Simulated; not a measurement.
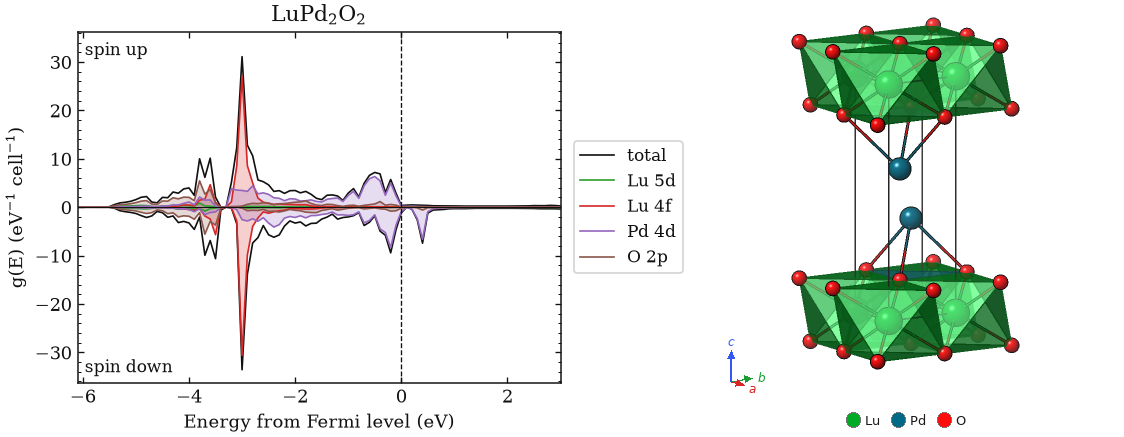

Density of states, beside the structure. Energies are counted from the Fermi level. The partial curves are projected on Löwdin-orthogonalised atomic shells; they sum to less than the total at higher energies, where shells without a projector contribute. Spin-down states are drawn negative.

System: LuPd$_{2}$O$_{2}$, space group P-3m1, 5 atoms in the cell.

```yaml
crystal:
  lattice:
    - [3.31120, 0.00000, 0.00000]
    - [-1.65560, 2.86758, 0.00000]
    - [0.00000, 0.00000, 7.68658]
  atoms:
    - { symbol: Lu, position: [0.00000, 0.00000, 0.00000] }
    - { symbol: Pd, position: [0.66667, 0.33333, 0.61704] }
    - { symbol: Pd, position: [0.33333, 0.66667, 0.38296] }
    - { symbol: O, position: [0.66667, 0.33333, 0.14621] }
    - { symbol: O, position: [0.33333, 0.66667, 0.85379] }
```

Level of theory: DFT PBE, scalar-relativistic, plane waves, PAW, spin-polarised, 12×12×6 k mesh, 420 eV cutoff, Gaussian smearing of 0.1 eV.

Question: What is the density of states at the Fermi level?

Answer: It is a metal. The density of states at the Fermi level isn't well fixed here: it changes fast, and within 0.3 eV it runs from 0.42 to 15 per eV and cell.

Question: Where is the centre of the Lu 4f band?

Answer: Over the range shown, the centre of the Lu 4f weight lies 3.0 eV below the Fermi level, and the shell is essentially full. The centres of the two spins are 0.0 eV apart (the exchange splitting).

Question: Is the cell magnetic? Give the net moment.

Answer: The two spin channels differ: the cell has a net moment of 1.2 μB, with spin up in the majority.

The structure is an invented one, so it need not be a known or stable phase. Spin-orbit coupling is left out, which matters for Lu.

Time and hardware: the run behind this (5 atoms in its input, 2 SCF iterations) took 1.9 min of wall time on one thread of Arm Neoverse V2, with a peak memory of 0.79 GiB. The command was `dft run input.yaml --threads 1 --pin off --max-ram 2560MiB --backend cpu --events-out ev --progress --plain --runs-dir out`. The host was shared with other jobs. The program was a development build.
